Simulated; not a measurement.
**Screening in YCrB4 (Pbam)**

Aim: the electronic dielectric constant of YCrB4 (Pbam) by perturbation theory, a sum over states and the RPA step of G0W0.

Main program and level: unnamed code; linear response on LDA, plane waves, PAW.

**1. Set-up**

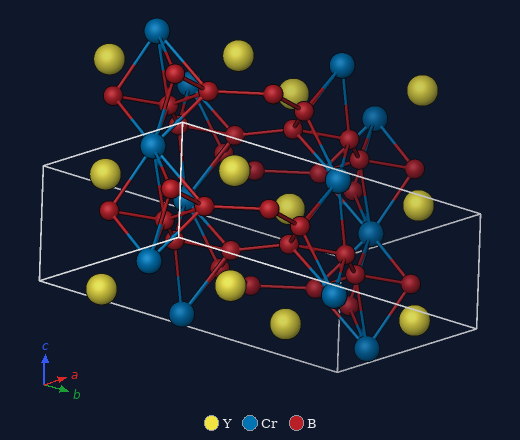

Start, viewed from a free direction; yttrium yellow, chromium blue, boron red. 1×1×2 cells are drawn. Some periodic images of atoms are drawn too.

Coordinates:

```xyz
24
Lattice="5.9720 0.0000 0.0000 0.0000 11.4600 0.0000 0.0000 0.0000 3.4610" Properties=species:S:1:pos:R:3 pbc="T T T"
Y     0.7412    1.7232    0.0000
Y     5.2308    9.7368    0.0000
Y     3.7272    4.0068    0.0000
Y     2.2448    7.4532    0.0000
Cr    0.7174    4.8336    0.0000
Cr    5.2546    6.6264    0.0000
Cr    3.7034    0.8964    0.0000
Cr    2.2686   10.5636    0.0000
B     1.6655    3.6290    1.7305
B     4.3065    7.8310    1.7305
B     4.6515    2.1010    1.7305
B     1.3205    9.3590    1.7305
B     2.8403    2.1914    1.7305
B     3.1317    9.2686    1.7305
B     5.8263    3.5386    1.7305
B     0.1457    7.9214    1.7305
B     2.3153    0.5334    1.7305
B     3.6567   10.9266    1.7305
B     5.3013    5.1966    1.7305
B     0.6707    6.2634    1.7305
B     2.1568    5.3571    1.7305
B     3.8152    6.1029    1.7305
B     5.1428    0.3729    1.7305
B     0.8292   11.0871    1.7305
```

Geometry: measured cell, ions relaxed with LDA. The runs that relaxed it are not among those shown. The default PAW set here is soft_2. Its files were made with PBE.

**2. Response to a homogeneous field**

The response to a uniform field gives ε∞, a yardstick for the screening that GW builds on its mesh.

This step: dielectric response by perturbation theory, LDA, plane waves, PAW.

The input, input.yaml:

```yaml
crystal:
  lattice:
    - [5.972, 0.0, 0.0]
    - [0.0, 11.46, 0.0]
    - [0.0, 0.0, 3.461]
  atoms:
    - { symbol: "Y", position: [0.1241200588, 0.1503666468, 0.0] }
    - { symbol: "Y", position: [0.8758799412, 0.8496333532, 0.0] }
    - { symbol: "Y", position: [0.6241200588, 0.3496333532, 0.0] }
    - { symbol: "Y", position: [0.3758799412, 0.6503666468, 0.0] }
    - { symbol: Cr, position: [0.1201299695, 0.421778839, 0.0] }
    - { symbol: Cr, position: [0.8798700305, 0.578221161, 0.0] }
    - { symbol: Cr, position: [0.6201299695, 0.078221161, 0.0] }
    - { symbol: Cr, position: [0.3798700305, 0.921778839, 0.0] }
    - { symbol: B, position: [0.2788786994, 0.3166664433, 0.5] }
    - { symbol: B, position: [0.7211213006, 0.6833335567, 0.5] }
    - { symbol: B, position: [0.7788786994, 0.1833335567, 0.5] }
    - { symbol: B, position: [0.2211213006, 0.8166664433, 0.5] }
    - { symbol: B, position: [0.4755978637, 0.1912257198, 0.5] }
    - { symbol: B, position: [0.5244021363, 0.8087742802, 0.5] }
    - { symbol: B, position: [0.9755978637, 0.3087742802, 0.5] }
    - { symbol: B, position: [0.0244021363, 0.6912257198, 0.5] }
    - { symbol: B, position: [0.3876900752, 0.0465439877, 0.5] }
    - { symbol: B, position: [0.6123099248, 0.9534560123, 0.5] }
    - { symbol: B, position: [0.8876900752, 0.4534560123, 0.5] }
    - { symbol: B, position: [0.1123099248, 0.5465439877, 0.5] }
    - { symbol: B, position: [0.3611603252, 0.4674623972, 0.5] }
    - { symbol: B, position: [0.6388396748, 0.5325376028, 0.5] }
    - { symbol: B, position: [0.8611603252, 0.0325376028, 0.5] }
    - { symbol: B, position: [0.1388396748, 0.9674623972, 0.5] }
kpoints:
  mp_grid: { grid: [4, 2, 6] }
hamiltonian:
  xc: lda
scf:
  occupations: { method: fixed }
dielectric: {}
```

The run is started by

```bash
$ dft run input.yaml --threads 2 --pin off --max-ram 92160MiB --backend cuda --events-out ev --progress --plain --runs-dir out --devices 1 --max-vram 13GiB
```

Numbers of over 12 decimals in the logs are rounded to 6 here.

Log:

```text
GPUs: using 1 of 1 available (devices: 1).
Engine: dft, x86_64-unknown-linux-gnu
Pseudopotentials: kind: paw
Pseudopotential: Y, paw, valence charge 11, recommended cutoff 420 eV (normal), Y.paw
Pseudopotential: Cr, paw, valence charge 14, recommended cutoff 420 eV (normal), Cr.paw
Pseudopotential: B, paw, valence charge 3, recommended cutoff 420 eV (normal), B.paw
Functional definition: SPW92
  exchange = slater_x
  correlation = pw_c
device memory: the entry about to start is reckoned to put 3.6 GiB on a device that reports 54.1 GiB free (of which the cap on the GPU budget leaves the run 13.0 GiB)
GPU FFT provider: cuFFT
GPU libraries: cuBLAS 13.8.2, cuFFT 12.4.0, cuSOLVER 12.3.4
Crystal: 24 atoms, lattice volume = 236.868 Å³
Basis set: ecut = 420 eV, 4603 PW (Γ), exchange–correlation on 80×160×48 points (8 copies of the dense FFT grid, shifted against one another)
Bands: 98, of which v1, the nominal top of the filled ones, is band 74 counted from 1 (73 counted from 0)
Symmetry: 8 space group operations
k-points: 28 of 48 (irreducible under 1 space group operation, time reversal used)
Non-local potential: Y, projectors of the file, l = 0: 3, l = 1: 2, l = 2: 2, l = 3: 1
Non-local potential: Cr, projectors of the file, l = 0: 3, l = 1: 2, l = 2: 3, l = 3: 1
Non-local potential: B, projectors of the file, l = 0: 2, l = 1: 2, l = 2: 1
PAW form: soft (Blöchl's): semilocal exchange-correlation on the pseudo side does not see the compensation charge
PAW frozen core: Y, regenerated for the run's functional, and the local potential with it (the file was generated under x = pbe(κ = 0.804, μ = 0.219515), c = pbe(β = 0.066725))
PAW frozen core: Cr, regenerated for the run's functional, and the local potential with it (the file was generated under x = pbe(κ = 0.804, μ = 0.219515), c = pbe(β = 0.066725))
PAW frozen core: B, regenerated for the run's functional, and the local potential with it (the file was generated under x = pbe(κ = 0.804, μ = 0.219515), c = pbe(β = 0.066725))
PAW one-centre angular grid: Y, 590 points (default); XC on 64 Gauss nodes
PAW one-centre angular grid: Cr, 590 points (default); XC on 64 Gauss nodes
PAW one-centre angular grid: B, 110 points (default); XC on 64 Gauss nodes
Initial density: superposition of atomic densities (neutral atoms: chi_scale 0, normalization atom), corrected by the library's trained network
Initial wavefunctions: pseudopotential atomic-orbital guess
GPU buffer pool allocated for 76800 grid points (all kernels)
GPU transforms: local potential and band sums: pruned to the plane-wave sphere, on 40×80×24
Functional: x = slater, c = lda
SCF iter   1: F=—  HF=-30687.693915 eV  |F-HF|=—  |Δ(HF+E_count)|=         —  Δρ=1.04e-2  dr2=2.62e-1  ethr=1.77e-3  ⟨swp⟩=3.4  Hψ=8612  notcnv=0  defer=517
preconditioner: auto → Resta (q_TF=auto, 2.523 Å⁻¹)  ε∞=6.1  [insulator: Δε(μ)=0.237 eV  Ē_g=11.110 eV  n_scr=70 (ndim 8)  ℏωp=25.1 eV  f_vac=0.000  ε∞_Penn≈6.1]
SCF iter   2: F=—  HF=-30687.668143 eV  |F-HF|=—  |Δ(HF+E_count)|=   2.58e-2  Δρ=1.05e-2  dr2=2.70e-1  ethr=1.77e-4  ⟨swp⟩=2.0  Hψ=3402  notcnv=0  defer=607
SCF iter   3: F=—  HF=-30687.649776 eV  |F-HF|=—  |Δ(HF+E_count)|=   1.84e-2  Δρ=6.37e-3  dr2=1.37e-1  ethr=1.77e-4  ⟨swp⟩=2.0  Hψ=3170  notcnv=0  defer=592
SCF iter   4: F=—  HF=-30687.635781 eV  |F-HF|=—  |Δ(HF+E_count)|=   1.40e-2  Δρ=2.39e-3  dr2=1.84e-2  ethr=9.24e-5  ⟨swp⟩=2.0  Hψ=2778  notcnv=0  defer=614
SCF iter   5: F=—  HF=-30687.633605 eV  |F-HF|=—  |Δ(HF+E_count)|=   2.18e-3  Δρ=6.31e-4  dr2=1.28e-3  ethr=1.24e-5  ⟨swp⟩=2.0  Hψ=2742  notcnv=0  defer=616
SCF iter   6: F=—  HF=-30687.632497 eV  |F-HF|=—  |Δ(HF+E_count)|=   1.11e-3  Δρ=1.08e-4  dr2=4.13e-5  ethr=8.65e-7  ⟨swp⟩=2.0  Hψ=2766  notcnv=0  defer=487
SCF iter   7: F=—  HF=-30687.632350 eV  |F-HF|=—  |Δ(HF+E_count)|=   1.47e-4  Δρ=1.41e-5  dr2=5.25e-7  ethr=2.79e-8  ⟨swp⟩=2.0  Hψ=2902  notcnv=0  defer=484
SCF iter   8: F=—  HF=-30687.633516 eV  |F-HF|=—  |Δ(HF+E_count)|=   1.17e-3  Δρ=4.78e-6  dr2=6.75e-8  ethr=3.54e-10  ⟨swp⟩=2.1  Hψ=3763  notcnv=0  defer=484
SCF iter   9: F=—  HF=-30687.633516 eV  |F-HF|=—  |Δ(HF+E_count)|=   4.27e-9  Δρ=6.48e-7  dr2=1.15e-9  ethr=4.56e-11  ⟨swp⟩=2.0  Hψ=2895  notcnv=0  defer=484
SCF iter  10: F=-30687.633516 eV  HF=-30687.633516 eV  |F-HF|=2.55e-11  |Δ(HF+E_count)|=  9.57e-10  Δρ=1.32e-7  dr2=4.51e-11  ethr=1.00e-12  ⟨swp⟩=11.6  Hψ=11830  notcnv=0
SCF 1 converged in 10 iterations: F = -30687.633516 eV  dr2 = 4.51e-11
  greatest PAW one-centre occupation: 1.000 electrons in one spin orbital (limit 2), on the Cr atom at site 7 (counted from 0), in its partial waves of l = 0
the response reads at least the filled bands of the reference SCF and the lowest empty band at each k-point, and that SCF's band table does not vouch for those bands. The notice of the band table in this run's record says why
device memory: the entry about to start is reckoned to put 0.1 GiB (of the 0.3 GiB reckoned in all, the device holds 0.2 GiB already) on a device that reports 60.6 GiB free (of which the cap on the GPU budget leaves the run 12.8 GiB)
device memory: the entry about to start is reckoned to put 3.2 GiB (of the 3.4 GiB reckoned in all, the device holds 0.2 GiB already) on a device that reports 61.2 GiB free (of which the cap on the GPU budget leaves the run 12.8 GiB)
DFPT response loops at Γ: preconditioner auto → Resta (q_TF=auto, 2.523 Å⁻¹)  ε∞=18.8 (no band partly filled); β = 1.00, the filter's whole step (`scf.mixing.beta` (0.50) is not read by the response loops at its default; to damp them type it under 1.00, their step now; it binds the ground state too); Broyden in place of MSR1
── the response to a field inside a basis, on 10×6×16 k-points: an SCF that follows is theirs, and a resumed run solves both again ──
device memory: the entry about to start is reckoned to put 1.7 GiB on a device that reports 68.0 GiB free (of which the cap on the GPU budget leaves the run 12.7 GiB)
GPU FFT provider: cuFFT
GPU libraries: cuBLAS 13.8.2, cuFFT 12.4.0, cuSOLVER 12.3.4
Bands: 75, of which v1, the nominal top of the filled ones, is band 74 counted from 1 (73 counted from 0)
k-points: 120 of 960
Initial density: handed on by an earlier stage of this run
Initial wavefunctions: pseudopotential atomic-orbital guess (no wavefunctions were taken with the density)
GPU buffer pool allocated for 76800 grid points (all kernels)
GPU transforms: band sums: pruned to the plane-wave sphere, on 40×80×24
Eigensolver: Dense (120 Hₖ)
SCF iter   1: F=—  HF=-30687.406084 eV  |F-HF|=—  |Δ(HF+E_count)|=         —  Δρ=5.83e-4  dr2=3.81e-4  ethr=1.00e-1
preconditioner: auto → Resta (q_TF=auto, 2.523 Å⁻¹)  ε∞=9.5  [insulator: Δε(μ)=0.200 eV  Ē_g=8.624 eV  n_scr=70 (ndim 8)  ℏωp=25.1 eV  f_vac=0.000  ε∞_Penn≈9.5]
SCF iter   2: F=—  HF=-30687.406059 eV  |F-HF|=—  |Δ(HF+E_count)|=   2.44e-5  Δρ=4.21e-4  dr2=2.87e-4  ethr=2.57e-7
SCF iter   3: F=—  HF=-30687.406063 eV  |F-HF|=—  |Δ(HF+E_count)|=   3.76e-6  Δρ=3.56e-4  dr2=3.60e-4  ethr=1.94e-7
SCF iter   4: F=—  HF=-30687.406030 eV  |F-HF|=—  |Δ(HF+E_count)|=   3.26e-5  Δρ=4.38e-5  dr2=2.09e-6  ethr=1.94e-7
SCF iter   5: F=-30687.406030 eV  HF=-30687.406030 eV  |F-HF|=1.42e-8  |Δ(HF+E_count)|=   4.54e-7  Δρ=5.09e-6  dr2=4.27e-8  ethr=1.41e-9
SCF 1 converged in 5 iterations: F = -30687.406030 eV  dr2 = 4.27e-8
  greatest PAW one-centre occupation: 1.000 electrons in one spin orbital (limit 2), on the Cr atom at site 6 (counted from 0), in its partial waves of l = 0
device memory: the entry about to start is reckoned to put 0.1 GiB (of the 1.3 GiB reckoned in all, the device holds 1.2 GiB already) on a device that reports 57.9 GiB free (of which the cap on the GPU budget leaves the run 11.7 GiB)
device memory: the entry about to start is reckoned to put 10.7 GiB (of the 10.8 GiB reckoned in all, the device holds 0.1 GiB already) on a device that reports 59.4 GiB free (of which the cap on the GPU budget leaves the run 12.5 GiB)
DFPT response loops at Γ: preconditioner auto → Resta (q_TF=auto, 2.523 Å⁻¹)  ε∞=17.2 (no band partly filled); β = 1.00, the filter's whole step (`scf.mixing.beta` (0.50) is not read by the response loops at its default; to damp them type it under 1.00, their step now; it binds the ground state too); Broyden in place of MSR1
WARN: field response: inside a basis, on 10×6×16 points, no mesh in reach settles it: take ε∞, Z* and everything formed from them with what they may err, as stated (eps_inf_uncertainty, zstar_uncertainty_e), and compare with field_mesh: kpoints on a denser kpoints.mp_grid
SCF converged after 10 iterations
Free energy (F): -30687.633516 eV
Harris-Foulkes:  -30687.633516 eV  (|F-HF|=2.55e-11)
Internal energy: -30687.633516 eV  (E = F + TS)
E sigma→0 (E₀):  -30687.633516 eV
Fermi energy:    13.474778 eV
--- Per-component energies (eV) ---
  E_band       = -820.049904
  E_kinetic    = 3397.243566
  E_local      = -9478.087359  (includes V_loc(G=0)·N_el)
  E_nonlocal   = 733.161123
  E_hartree    = 3949.205373
  E_xc         = -1769.985187
  E_vxc        = -2136.640102  (∫ρ·V_xc dr)
  E_paw        = -16620.600713  (= ΣΔE_a)
  E_vpaw       = -1234.138625  (= ΣTr[D̂ρ^β])
  E_aug_tail   = 0.001371  (compensation charges beyond the density's cutoff)
  E_ewald      = -10902.083882
  E_core_change = 3.512191  (= ΣΔE_core)
  E_smearing   = -0.000000  (= −TS)
  E_closure    = 0.000000  (closes the sum)
  Σ components = -30687.633516   (vs F -30687.633516, Δ=0.00e0)
--- Band table (eV; the first three rows and the last of 28) ---
  k-point 0: bands = [... 70 lower, 12.4133, 12.9805, 13.1838, 13.2068, 14.3578, 14.3863, 14.6713, 14.7388, ... 20 higher]
  k-point 1: bands = [... 70 lower, 12.5512, 13.0331, 13.1013, 13.1923, 13.8435, 14.2220, 14.3545, 14.4124, ... 20 higher]
  k-point 2: bands = [... 70 lower, 12.4477, 12.9899, 13.0237, 13.1174, 13.6451, 13.9131, 14.1397, 14.2386, ... 20 higher]
  k-point 27: bands = [... 70 lower, 12.0632, 12.0632, 13.0194, 13.0194, 13.7527, 13.7527, 14.6456, 14.6456, ... 20 higher]
--- Dielectric response (ions clamped): 3 representative field directions + reference, inside a basis on a mesh of 960 k-points (Σ response iterations 21) ---
  ε∞ (high-frequency dielectric tensor):
       55.043535    -0.000000    -0.000000
       -0.000000    39.186061     0.000000
       -0.000000     0.000000    37.632959
  Born effective charges Z* (e; rows j = field, columns β = displacement):
    site 0:
         4.93534   -0.17355   -0.00000
         0.57960    3.68937    0.00000
         0.00000    0.00000    3.09161
    site 1:
         4.93534   -0.17355   -0.00000
         0.57960    3.68937    0.00000
         0.00000    0.00000    3.09161
    site 2:
         4.93534    0.17355    0.00000
        -0.57960    3.68937    0.00000
        -0.00000    0.00000    3.09161
    site 3:
         4.93534    0.17355    0.00000
        -0.57960    3.68937    0.00000
        -0.00000    0.00000    3.09161
    site 4:
        -4.26895   -1.03338   -0.00000
        -1.12592   -3.52252   -0.00000
        -0.00000   -0.00000   -2.65319
    site 5:
        -4.26895   -1.03338   -0.00000
        -1.12592   -3.52252   -0.00000
        -0.00000   -0.00000   -2.65319
    site 6:
        -4.26895    1.03338    0.00000
         1.12592   -3.52252   -0.00000
         0.00000   -0.00000   -2.65319
    site 7:
        -4.26895    1.03338    0.00000
         1.12592   -3.52252   -0.00000
         0.00000   -0.00000   -2.65319
    site 8:
        -0.07250   -0.04596   -0.00000
         0.59987    0.42457   -0.00000
         0.00000   -0.00000   -1.47874
    site 9:
        -0.07250   -0.04596   -0.00000
         0.59987    0.42457   -0.00000
         0.00000   -0.00000   -1.47874
    site 10:
        -0.07250    0.04596   -0.00000
        -0.59987    0.42457   -0.00000
        -0.00000   -0.00000   -1.47874
    site 11:
        -0.07250    0.04596   -0.00000
        -0.59987    0.42457   -0.00000
        -0.00000   -0.00000   -1.47874
    site 12:
        -0.22040   -0.71352   -0.00000
[...]
site 13:
[...]
site 14:
[...]
site 15:
[...]
site 16:
[...]
site 17:
[...]
site 18:
[...]
site 19:
[...]
site 20:
         0.14259    0.34262    0.00000
         0.69876   -0.09765    0.00000
         0.00000    0.00000   -0.02917
    site 21:
         0.14259    0.34262    0.00000
         0.69876   -0.09765   -0.00000
         0.00000    0.00000   -0.02917
    site 22:
         0.14259   -0.34262   -0.00000
        -0.69876   -0.09765   -0.00000
        -0.00000   -0.00000   -0.02917
    site 23:
         0.14259   -0.34262   -0.00000
        -0.69876   -0.09765   -0.00000
        -0.00000   -0.00000   -0.02917
  Z* charge neutrality: 1.768e-1 e pre-enforcement
  solved inside a basis spanned on kpoints, on 10×6×16 k-points, which do not settle them: ε∞ is read to err by 1.7e1, Z* by 1.6e0 e (field_mesh: kpoints solves on kpoints); Z* is corrected for what the basis lacks
```

Elapsed: 2.2 min, on 1 × NVIDIA H100 80GB HBM3 (shared by 6 runs) with 2 threads of AMD EPYC 7R13 (Zen 3), shared host; peak memory 12 GiB.

Numbers from this step:

```yaml
stated_error_of_eps_infinity: 17
```

One over ε∞ averages 0.02, well under the quarter of exact exchange in PBE0, which by this rule of thumb may open the gap too far.

High-frequency dielectric tensor:

```
55.04  0.00  0.00
 0.00 39.19  0.00
 0.00  0.00 37.63
```

Born effective charge (e), principal values of the symmetric part by kind of site:

```csv
atom,atoms with these values,low,middle,high,mean
Y1,4,3.09,3.66,4.97,3.91
Cr5,4,-5.04,-2.75,-2.65,-3.48
B9,4,-1.48,-0.20,0.55,-0.38
B13,4,-0.65,0.00,0.34,-0.10
B17,4,-0.58,0.00,0.73,0.05
B21,4,-0.51,-0.03,0.56,0.01
```

In full for B13:

```
-0.22 -0.71  0.00
 0.10 -0.43  0.00
 0.00  0.00  0.34
```

[end of part 1 of 2]

[Paths, hosts, dates, memory and timing lines, banners, echoed tables and standing remarks are left out of the program output.]

[Logs are printed without paths, hosts, clocks, repeated set-up lines and the standing remarks that a program may print on its own settings, such as how far it seeks lower states.]

[Runs of the session that timed out or met a known fault of the program may be left out.]

[Cells called generated may have been cut or substituted from an entry of the Crystallography Open Database or the Materials Project.]

[Hosts, paths, dates, database ids (printed as entryN), source tags and the programs' standing remarks are cut or masked in the printed files.]
